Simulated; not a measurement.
# Vibrational modes of Ba₃PbO

Ba₃PbO, cubic, space group Pm3̄m (No. 221), a = 5.414 Å. Drawn are two of the zone-centre modes. The arrows give direction and relative size of each atom's displacement. Modes computed with PBEsol by linear response (a plane-wave cutoff of 420 eV and 8 × 8 × 8 k-points), at the computed lattice constants.

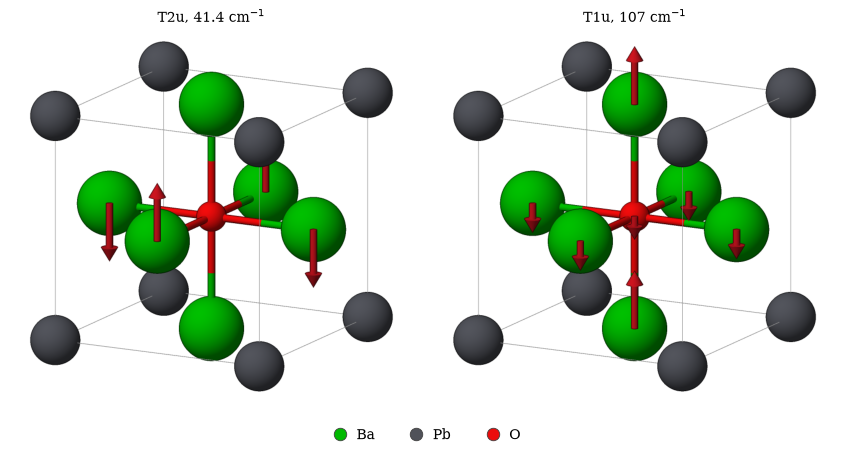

- The T2u mode at 41.4 cm⁻¹ is threefold, so the motion can also point elsewhere; in it the Pb atom and the O atom stay at rest and the Ba atoms move.
- The T1u mode at 107 cm⁻¹ is threefold, so the motion can also point elsewhere; in it Ba has 99 % of the kinetic energy.

Away from the zone centre this structure has imaginary frequencies with PBEsol, so it isn't stable at this level.

The run (DFPT phonons, PBEsol, Ba3PbO, 5 atoms, k-mesh 8×8×8, cutoff 420 eV) took 1.7 min on 4 threads of Arm Neoverse V1, shared host.
